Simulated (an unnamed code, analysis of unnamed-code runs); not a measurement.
# Charge state 0 of V_B-O_N in BN (P6_3/mmc)

One charge state (0) of a complex in BN (P6_3/mmc), run in a cell of 216 host atoms with 1 site emptied and 1 O put on a site of the host.

Method: plane-wave PAW DFT, PBEsol; relaxation and single points of a defect supercell, in the unnamed code.

## (1) The starting structure

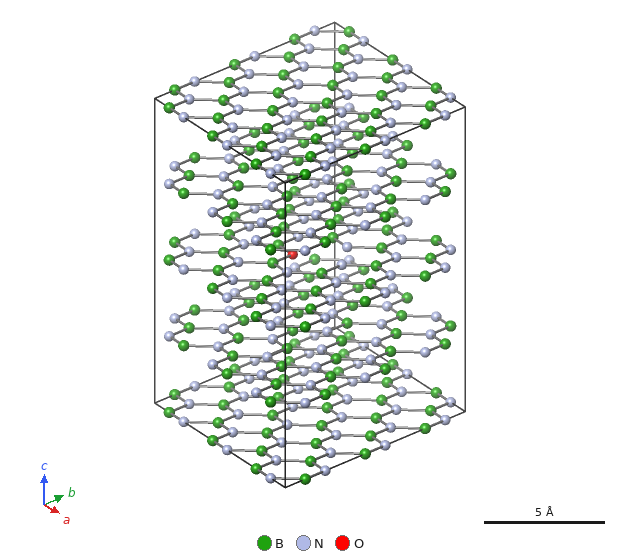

The starting structure, seen from a free direction (boron green, nitrogen light blue, oxygen red). Some periodic images of atoms are drawn too.

The cell holds 215 atoms: 107 B, 107 N and 1 O. Its edges and angles: a = 13.011 Å, b = 13.011 Å, c = 13.322 Å, α = 90.0°, β = 90.0°, γ = 120.0°. It derives from BN (space group P6_3/mmc). Nearest the centre at fractional (0.500, 0.500, 0.375): O106 at 0.72 Å, B100 at 1.91 Å, B101 at 1.91 Å, N131 at 1.91 Å, N177 at 1.91 Å, N105 at 2.61 Å, N107 at 2.61 Å, B124 at 2.61 Å.

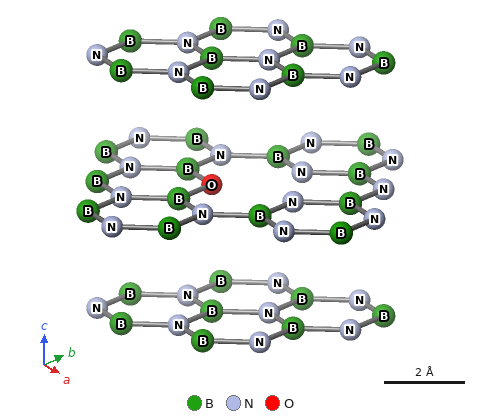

The atoms within 5 Å of the centre.

Screening for the image-charge correction: ε∞ = (4.79, 4.79, 2.73), ε0 = (6.56, 6.56, 3.17), computed on the host (DFPT, PBEsol).

The cell's shortest repeat is 13.0 Å.

Spin is on, and the cell's moment is fixed at 2 μB.

## (2) Relaxation, PBEsol

Random displacements of about 0.05 Å break the site symmetry at the start, so that the relaxation can reach a distorted minimum if there is one. Forces are taken at the zone centre alone. The moment is locked at 2 μB to get this spin state; other moments, where tried, are runs of their own.

q0_M2.relax_smeared/input.yaml reads:

```yaml
crystal:
  lattice:
    - [3.756, 2.168528, 0.0]
    - [-3.756, 2.168528, 0.0]
    - [0.0, 0.0, 6.661]
  atoms:
    - { symbol: B, position: [0.0, 0.66666667, 0.25] }
    - { symbol: B, position: [0.33333333, 0.33333333, 0.25] }
    - { symbol: B, position: [0.66666667, 0.0, 0.25] }
    - { symbol: B, position: [0.0, 0.33333333, 0.75] }
    - { symbol: B, position: [0.33333333, 0.0, 0.75] }
    - { symbol: B, position: [0.66666667, 0.66666667, 0.75] }
    - { symbol: "N", position: [0.0, 0.33333333, 0.25] }
    - { symbol: "N", position: [0.33333333, 0.0, 0.25] }
    - { symbol: "N", position: [0.66666667, 0.66666667, 0.25] }
    - { symbol: "N", position: [0.0, 0.66666667, 0.75] }
    - { symbol: "N", position: [0.33333333, 0.33333333, 0.75] }
    - { symbol: "N", position: [0.66666667, 0.0, 0.75] }
  supercell: [3, 3, 2]
  defects: [{ vacancy: 101 }, { substitution: { at: 106, symbol: O } }]
basis:
  ecutwfc: 420
  xc_grid: 2
hamiltonian:
  xc: pbesol
kpoints:
  mp_grid: { grid: [1, 1, 1] }
magnetization:
  spin_polarized: true
  initial_magnetization: 2
  spin_locking: { lock_magnetization: hard }
scf:
  occupations: { method: fermi_dirac, width: 0.01 }
  max_iter: 60
output:
  forces: true
  charged_corrections:
    epsilon: [4.79, 4.79, 2.73]
    static_epsilon: [6.56, 6.56, 3.17]
    defect_position: [0.5, 0.5, 0.375]
relax:
  f_tol: 0.01
  max_steps: 80
  random_displacement: { amplitude: 0.05, seed: 7015 }
checkpoint:
  write: "../q0_M2.relax_smeared.run"
  compress: false
  write_wavefunctions: true
  write_every: 100000
```

The run is started by

```console
dft run input.yaml --threads 12 --pin off --max-ram 56524MiB --backend cuda --events-out ev --progress --plain --runs-dir out
```

Numbers of over 12 decimals in the logs are rounded to 6 here.

Log:

```text
[... repeated set-up lines and file paths are left out, and long positions are rounded to six places ...]
Engine: dft, aarch64-unknown-linux-gnu
Pseudopotentials: kind: paw
Pseudopotential: B, paw, valence charge 3, recommended cutoff 420 eV (normal), B.paw
Pseudopotential: N, paw, valence charge 5, recommended cutoff 420 eV (normal), N.paw
Pseudopotential: O, paw, valence charge 6, recommended cutoff 420 eV (normal), O.paw
Functional definition: PBEsol
  exchange = pbesol_x
  correlation = pbesol_c
[...]
Crystal: 215 atoms, lattice volume = 1953.136 Å³
Basis set: ecut = 420 eV, 38193 PW (Γ), exchange–correlation on 180×180×180 points (8 copies of the dense FFT grid, shifted against one another)
Bands: 647, of which v1, the nominal top of the filled ones, is band 431 counted from 1 (430 counted from 0)
Symmetry: 1 space group operations
k-points: 1
Non-local potential: B, projectors of the file, l = 0: 2, l = 1: 2, l = 2: 1
Non-local potential: N, projectors of the file, l = 0: 2, l = 1: 2, l = 2: 1
Non-local potential: O, projectors of the file, l = 0: 2, l = 1: 2, l = 2: 1
PAW form: soft (Blöchl's): semilocal exchange-correlation on the pseudo side does not see the compensation charge
PAW frozen core: B, regenerated for the run's functional, and the local potential with it (the file was generated under x = pbe(κ = 0.804, μ = 0.219515), c = pbe(β = 0.066725))
PAW frozen core: N, regenerated for the run's functional, and the local potential with it (the file was generated under x = pbe(κ = 0.804, μ = 0.219515), c = pbe(β = 0.066725))
PAW frozen core: O, regenerated for the run's functional, and the local potential with it (the file was generated under x = pbe(κ = 0.804, μ = 0.219515), c = pbe(β = 0.066725))
PAW one-centre angular grid: B, 110 points (default); XC on 64 Gauss nodes
PAW one-centre angular grid: N, 110 points (default); XC on 64 Gauss nodes
PAW one-centre angular grid: O, 110 points (default); XC on 64 Gauss nodes
Starting moments: Σ|m| = 2 μB on 215 of 215 sites
Initial wavefunctions: pseudopotential atomic-orbital guess
[...]
Functional: x = pbesol(κ = 0.804, μ = 0.123457), c = pbesol(β = 0.046)
SCF iter   1: F=—  HF=-57798.212293 eV  |F-HF|=—  |Δ(HF+E_count)|=         —  Δρ=7.26e-2 (↑7.10e-2 ↓7.26e-2)  dr2=3.98e2  dr2_m=1.44e0  M=2.000 μB ∫|m|=2.041 μB  β_m=0.30  ethr=3.10e-3  ⟨swp⟩=6.0  Hψ=5888  notcnv=0  defer=150
preconditioner: auto → Resta (q_TF=auto, 2.381 Å⁻¹)  ε∞=3.2  [insulator: Δε(μ)=0.295 eV  Ē_g=16.702 eV  σ=0.010 eV  W_gap=1.00  n_scr=406 (ndim 8)  ℏωp=24.7 eV  f_vac=0.000  D(μ)=0.00/eV (n_scr^D=0)  ε∞_Penn≈3.2]
spin=Collinear: Resta preconditioning applied to the charge; magnetization (m = ρ↑ − ρ↓) channel mixes plain (no charge-response kernel on spin).
SCF iter   2: F=—  HF=-57706.317517 eV  |F-HF|=—  |Δ(HF+E_count)|=    9.19e1  Δρ=4.20e-2 (↑4.13e-2 ↓4.20e-2)  dr2=1.29e2  dr2_m=5.56e-1  M=2.000 μB ∫|m|=2.034 μB  β_m=0.47  ethr=3.10e-3  ⟨swp⟩=2.5  Hψ=2375  notcnv=0  defer=410
[...]
SCF iter  18: F=-57657.535652 eV  HF=-57657.535652 eV  |F-HF|=4.45e-8  |Δ(HF+E_count)|=   4.35e-8  Δρ=1.62e-6 (↑4.55e-7 ↓1.62e-6)  dr2=8.89e-8  dr2_m=1.18e-8  M=2.000 μB ∫|m|=2.168 μB  ethr=1.09e-10  ⟨swp⟩=3.0  Hψ=2166  notcnv=0
SCF 1 converged in 18 iterations: F = -57657.535652 eV  dr2 = 8.89e-8
  greatest PAW one-centre occupation: 0.865 electrons in one spin orbital (limit 2), on the O atom at site 105 (counted from 0), in its partial waves of l = 0
relax step   1: F+E_penalty+E_count = -57657.53565167 eV  Δ(F+E_penalty+E_count) = +0.000e0 eV  max|allowed force component| = 5.002e0 eV/Å  Δτ_max = 0.0000 Å  (18 SCF iters, dr2 threshold 2.50e-6 eV, accepted)
[...]
Initial density: handed on by an earlier stage of this run
Starting moments: Σ|m| = 2 μB on 215 of 215 sites; this step starts from the density that it was given
[...]
iter 1 solved again at ethr=2.36e-4 eV; its pass at ethr=3.10e-3 eV (dr2=2.03e0 eV) is discarded
SCF iter   1: F=—  HF=-57666.056386 eV  |F-HF|=—  |Δ(HF+E_count)|=         —  Δρ=6.25e-3 (↑5.94e-3 ↓6.25e-3)  dr2=2.05e0  dr2_m=3.41e-2  M=2.000 μB ∫|m|=2.173 μB  β_m=0.30  ethr=2.36e-4  ⟨swp⟩=1.0  Hψ=6093  notcnv=0  defer=353
[...]
SCF 2 converged in 9 iterations: F = -57665.526322 eV  dr2 = 4.75e-6
[...]
SCF 3 converged in 9 iterations: F = -57668.149753 eV  dr2 = 4.20e-6
[...]
SCF 4 converged in 6 iterations: F = -57668.351367 eV  dr2 = 1.56e-5
[...]
SCF 5 converged in 7 iterations: F = -57668.304326 eV  dr2 = 7.88e-6
[...]
SCF 6 converged in 10 iterations: F = -57668.413295 eV  dr2 = 3.67e-9
[...]
SCF 7 converged in 8 iterations: F = -57668.425169 eV  dr2 = 1.46e-7
[...]
SCF 8 converged in 7 iterations: F = -57668.426587 eV  dr2 = 2.83e-8
[...]
SCF 9 converged in 8 iterations: F = -57668.426949 eV  dr2 = 4.28e-9
[...]
SCF converged after 8 iterations
[...]
- { symbol: B, position: [0.888953, 2.0312111362164043e-5, 0.624825] }
    - { symbol: B, position: [0.666513, 0.111090, 0.874915] }
    - { symbol: B, position: [0.777616, -3.695624558996968e-5, 0.874861] }
    - { symbol: B, position: [0.888730, 0.222197, 0.874954] }
    - { symbol: N, position: [0.666736, 0.111121, 0.624831] }
    - { symbol: N, position: [0.777855, 3.0290177152225706e-5, 0.624592] }
    - { symbol: N, position: [0.888964, 0.222256, 0.624923] }
    - { symbol: N, position: [0.666514, 0.222202, 0.875022] }
    - { symbol: N, position: [0.777626, 0.111089, 0.874894] }
    - { symbol: N, position: [0.888737, -2.4865620140368527e-5, 0.874907] }
    - { symbol: B, position: [0.666538, 0.555784, 0.126006] }
    - { symbol: B, position: [0.777685, 0.444651, 0.125744] }
    - { symbol: B, position: [0.888824, 0.333529, 0.125137] }
    - { symbol: B, position: [0.664509, 0.442357, 0.378498] }
    - { symbol: B, position: [0.776644, 0.332181, 0.375254] }
    - { symbol: B, position: [0.888311, 0.554619, 0.376197] }
    - { symbol: N, position: [0.666606, 0.444635, 0.126076] }
    - { symbol: N, position: [0.777716, 0.333513, 0.125420] }
    - { symbol: N, position: [0.888812, 0.555744, 0.125581] }
    - { symbol: N, position: [0.678228, 0.555356, 0.388224] }
    - { symbol: N, position: [0.777360, 0.443200, 0.376181] }
    - { symbol: N, position: [0.888022, 0.332569, 0.375027] }
    - { symbol: B, position: [0.666697, 0.555624, 0.624204] }
    - { symbol: B, position: [0.777773, 0.444486, 0.625324] }
    - { symbol: B, position: [0.888935, 0.333366, 0.625141] }
    - { symbol: B, position: [0.666516, 0.444445, 0.875131] }
    - { symbol: B, position: [0.777623, 0.333322, 0.875079] }
    - { symbol: B, position: [0.888733, 0.555535, 0.875136] }
    - { symbol: N, position: [0.666719, 0.444437, 0.625217] }
    - { symbol: N, position: [0.777837, 0.333348, 0.625231] }
    - { symbol: N, position: [0.888935, 0.555595, 0.625377] }
    - { symbol: N, position: [0.666519, 0.555533, 0.875150] }
    - { symbol: N, position: [0.777628, 0.444424, 0.875166] }
    - { symbol: N, position: [0.888738, 0.333312, 0.875031] }
    - { symbol: B, position: [0.666617, 0.888995, 0.124595] }
    - { symbol: B, position: [0.777666, 0.777935, 0.125177] }
    - { symbol: B, position: [0.888757, 0.666850, 0.125603] }
    - { symbol: B, position: [0.668279, 0.778739, 0.371704] }
    - { symbol: B, position: [0.778646, 0.668353, 0.378358] }
    - { symbol: B, position: [0.889091, 0.889182, 0.374961] }
    - { symbol: N, position: [0.666671, 0.778010, 0.124769] }
    - { symbol: N, position: [0.777730, 0.666873, 0.125744] }
    - { symbol: N, position: [0.888872, 0.889114, 0.124984] }
    - { symbol: N, position: [0.666239, 0.889805, 0.373471] }
    - { symbol: N, position: [0.778705, 0.778786, 0.375015] }
    - { symbol: N, position: [0.889714, 0.666333, 0.376400] }
    - { symbol: B, position: [0.666723, 0.888847, 0.624325] }
    - { symbol: B, position: [0.777805, 0.777754, 0.624756] }
    - { symbol: B, position: [0.888866, 0.666707, 0.625336] }
    - { symbol: B, position: [0.666509, 0.777735, 0.874869] }
    - { symbol: B, position: [0.777612, 0.666633, 0.875073] }
    - { symbol: B, position: [0.888720, 0.888844, 0.874967] }
    - { symbol: N, position: [0.666745, 0.777819, 0.624195] }
    - { symbol: N, position: [0.777882, 0.666762, 0.625187] }
    - { symbol: N, position: [0.888986, 0.888962, 0.624945] }
    - { symbol: N, position: [0.666518, 0.888865, 0.874802] }
    - { symbol: N, position: [0.777630, 0.777754, 0.874974] }
    - { symbol: N, position: [0.888743, 0.666643, 0.875136] }
```

Wall time 16 s (1 × NVIDIA GB200 with 12 threads of Arm Neoverse V2, shared host); peak memory 2.6 GiB.

Step by step:

```tsv
step	energy less that of the first step (eV)	largest force component (eV/Å)
1	0.0000	5.0018
3	-10.6141	0.9142
5	-10.7687	0.9531
7	-10.8895	0.0944
9	-10.8913	0.0080
```

Relaxation step 5 was tried and not accepted.

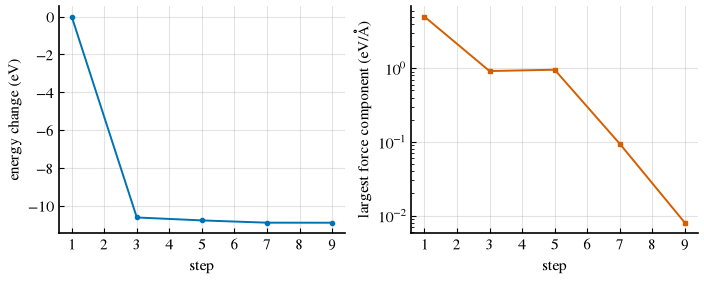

Energy and largest force along the relaxation.

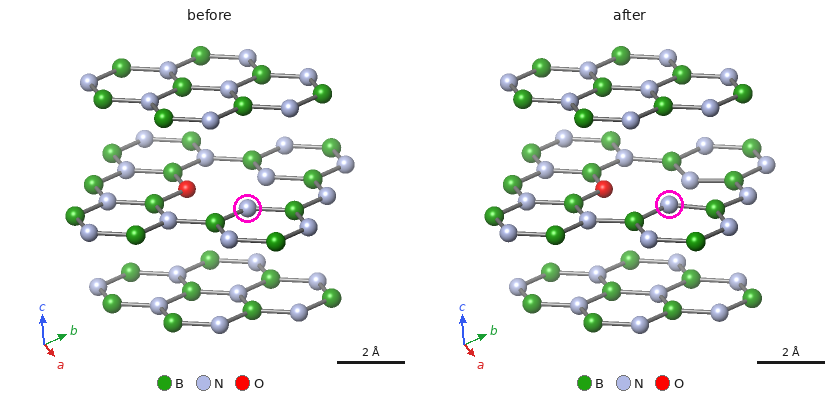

Before and after: the atoms that start within 5 Å of the centre. N177, which moves most, is ringed if it is among them.

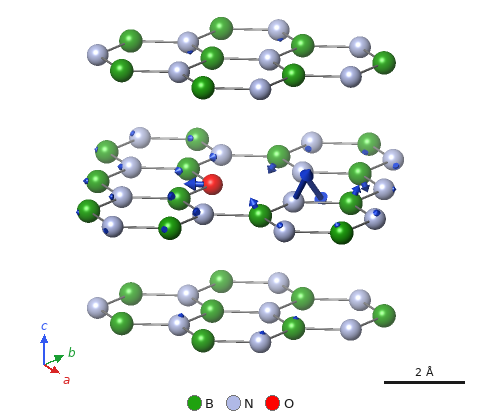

Displacements in the relaxation from the typed sites near the centre, exaggerated, the mean shift taken out; the longest in the cell stands for 0.23 Å.

The atoms that moved most (Å, from the sites as typed, ahead of the random displacement, the mean shift of all atoms taken out):

```tsv
atom	dx	dy	dz	length
N177	0.134	0.076	0.177	0.234
N131	-0.133	0.076	-0.170	0.229
O106	0.000	-0.091	0.000	0.091
B171	0.000	-0.025	0.047	0.054
B124	0.000	-0.026	-0.046	0.052
B196	-0.008	0.019	0.045	0.050
B195	0.009	0.019	-0.043	0.048
B100	0.028	-0.026	0.001	0.038
```

The largest force component ends at 0.0080 eV/Å, within the tolerance of 0.01 eV/Å. The energy fell by 10.89 eV, counted from the randomly displaced start.

Neighbours of the ideal centre at the end:

```tsv
atom	distance (Å)
O106	0.816
B101	1.916
B100	1.917
N177	2.063
N131	2.064
N107	2.585
N105	2.587
B171	2.598
B124	2.600
```

## (3) Single point

This run also reports how far each state near the gap is spread, and the spin density at the nuclei.

q0_M2.point/input.yaml reads:

```yaml
crystal:
  checkpoint: "../q0_M2.relax_smeared.run"
  host: checkpoint
basis:
  ecutwfc: 420
  xc_grid: 2
hamiltonian:
  xc: pbesol
kpoints:
  mp_grid: { grid: [1, 1, 1] }
magnetization:
  spin_polarized: true
  initial_magnetization: 2
  spin_locking: { lock_magnetization: hard }
scf:
  occupations: { method: fermi_dirac, width: 0.01 }
  max_iter: 60
output:
  forces: true
  eigenvalues: true
  charged_corrections:
    epsilon: [4.79, 4.79, 2.73]
    static_epsilon: [6.56, 6.56, 3.17]
    defect_position: [0.5, 0.5, 0.375]
  eigenstates: { localisation: true }
  populations: true
  efg: {}
  band_densities: [{ bands: [v1, v1] }, { bands: [c1, c1] }]
  write_density: true
  write_potential: true
  volumetric_format: npy
checkpoint:
  read: "../q0_M2.relax_smeared.run"
  write: "../q0_M2.point.run"
  compress: false
  write_wavefunctions: false
  write_every: 100000
```

Log:

```text
crystal.checkpoint: the structure is that of <dir>, a `relax` run, at its step 9: its result, under pbesol at a charge of 0 e; 215 atoms read, 0 with a starting moment; crystal.structure_sha256 for th [...]
[...]
Crystal: 215 atoms, lattice volume = 1953.136 Å³
Basis set: ecut = 420 eV, 38193 PW (Γ), exchange–correlation on 180×180×180 points (8 copies of the dense FFT grid, shifted against one another)
[...]
SCF iter   1: F=—  HF=-57668.426949 eV  |F-HF|=—  |Δ(HF+E_count)|=         —  Δρ=3.56e-7 (↑2.17e-7 ↓3.56e-7)  dr2=4.27e-9  dr2_m=4.82e-10  M=2.000 μB ∫|m|=2.198 μB  β_m=0.30  ethr=1.57e-12  ⟨swp⟩=6.0  [...]
[...]
SCF iter   2: F=-57668.426949 eV  HF=-57668.426949 eV  |F-HF|=7.28e-11  |Δ(HF+E_count)|=  4.22e-10  Δρ=2.21e-7 (↑1.05e-7 ↓2.21e-7)  dr2=1.09e-9  dr2_m=2.89e-10  M=2.000 μB ∫|m|=2.198 μB  ethr=1.00e-12 [...]
SCF 1 converged in 2 iterations: F = -57668.426949 eV  dr2 = 1.09e-9
[...]
SCF converged after 2 iterations
[...]
spilling = 0.007074 (of n_electrons = 862.000000)
--- Band densities, each state counted as filled ---
[...]
```

Wall time 12 s (1 × NVIDIA GB200 with 12 threads); peak memory 2.4 GiB.

From eigenstates.tsv, first k-point; energies on the run's zero. The participation number counts the atoms that a state is spread over, of 215; bands count from 0.

```tsv
spin	band	energy (eV)	occupation	participation	largest share on	share
down	424	4.535	1.00	30.2	N189	0.05
down	425	4.541	1.00	57.6	N118	0.04
down	426	4.587	1.00	45.8	N211	0.03
down	427	4.589	1.00	46.4	N116	0.04
down	428	4.591	1.00	38.4	N202	0.08
down	429	4.644	1.00	23.7	N131	0.11
down	430	5.093	0.00	5.0	N131	0.31
down	431	6.118	0.00	3.8	N177	0.36
down	432	8.852	0.00	105.6	B147	0.02
down	433	8.867	0.00	87.5	B4	0.03
down	434	8.869	0.00	86.3	B6	0.03
up	426	4.506	1.00	48.1	N198	0.03
up	427	4.523	1.00	52.9	N128	0.03
up	428	4.561	1.00	29.1	N118	0.06
up	429	4.570	1.00	35.9	N48	0.04
up	430	4.587	1.00	45.7	N211	0.03
up	431	4.592	1.00	46.3	N116	0.04
up	432	8.853	0.00	106.7	B147	0.02
up	433	8.867	0.00	87.9	B4	0.03
up	434	8.869	0.00	86.3	B6	0.03
up	435	8.896	0.00	98.7	B209	0.03
up	436	8.903	0.00	92.1	B208	0.03
```

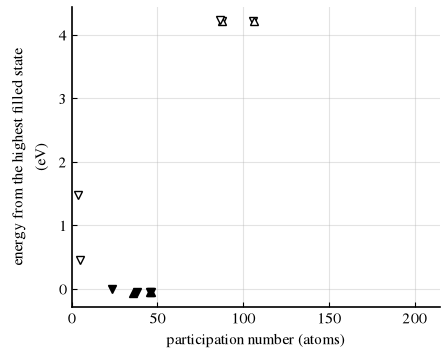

States next to the filling edge at the first k-point: energy against spread. Filled marks are occupied, open marks empty; triangles up and down are the spins.

Under PBEsol at the zone centre alone, the highest filled state is spin down, spread over 24 of 215 atoms, and the lowest empty one, 0.45 eV above it, is spin down, spread over 5 of 215 atoms.

The largest moments in the atoms' spheres: N177 0.41, N131 0.41, O106 0.05, N201 0.04, N203 0.04, N178 0.04 μB.

Contact couplings A = (2/3) μ0 ge μB gN μN ρs / (2S h), for each element's most abundant magnetic isotope:

```tsv
atom	isotope	distance from the centre (Å)	contact spin density (e/Å³)	A (MHz)
N131	14N	2.06	1.25	29.8
N177	14N	2.06	1.24	29.7
O106	17O	0.82	0.546	-24.5
N130	14N	4.03	0.252	6.0
N178	14N	4.03	0.252	6.0
N201	14N	4.41	0.245	5.9
N203	14N	4.41	0.245	5.9
B196	11B	3.16	-0.0429	-4.6
B195	11B	3.16	-0.0422	-4.5
B148	11B	5.65	0.0408	4.3
```

From the caveats of place-levels on the PBEsol run of this state at the zone centre alone, each cut to its opening words:

- charge 0 (2 μB): its only k-point is the zone centre, where a defect's energies can be off by tenths of an eV or more

## (4) What came out

```yaml
charge: 0
total_moment: 2.00 μB, locked in the input
energy_gained_in_the_first_finished_relaxation_of_this_state_as_set_up: 10.89 eV, from the randomly displaced start
largest_displacement_from_the_ideal_sites: 0.23 Å
atoms_nearest_to_the_centre: O 0.82, B 1.92, B 1.92, N 2.06, N 2.06, N 2.58, N 2.59, B 2.60, B 2.60 Å
highest_filled_state_at_the_first_k_point: spin down, spread over 24 of 215 atoms
lowest_empty_state_at_the_first_k_point: 0.45 eV above it, spin down, spread over 5 of 215 atoms
largest_contact_hyperfine_coupling: 30 MHz (14N, N131)
```

**Reading.** At charge 0 the cell relaxes by 10.89 eV from its start (a figure that depends in part on that start) in its first finished relaxation; after the last one (PBEsol) atoms stand up to 0.23 Å from the ideal sites; at the first k-point the highest filled state is spread over 24 of 215 atoms and the lowest empty one lies 0.45 eV above it. place-levels (PBEsol) holds charge 0 at 2 μB. The energy fell by 10.891 eV from the randomly displaced start; against the sites as typed, N177 ends farthest off, by 0.23 Å, once the mean shift is taken out. What this leaves open: PBEsol makes the gap too small and tends to spread out bound carriers.

[Logs are printed without paths, hosts, clocks, repeated set-up lines and the standing remarks that a program may print on its own settings, such as how far it seeks lower states.]

[Hosts, paths, dates, database ids (printed as entryN), source tags and the programs' standing remarks are cut or masked in the printed files.]

[A defect's name tells the site on which it was built; relaxed atoms can leave that site.]

[For some hosts the program warned that the k-mesh of the response run may be too coarse for force constants and the static dielectric constant; such warnings are not shown here.]
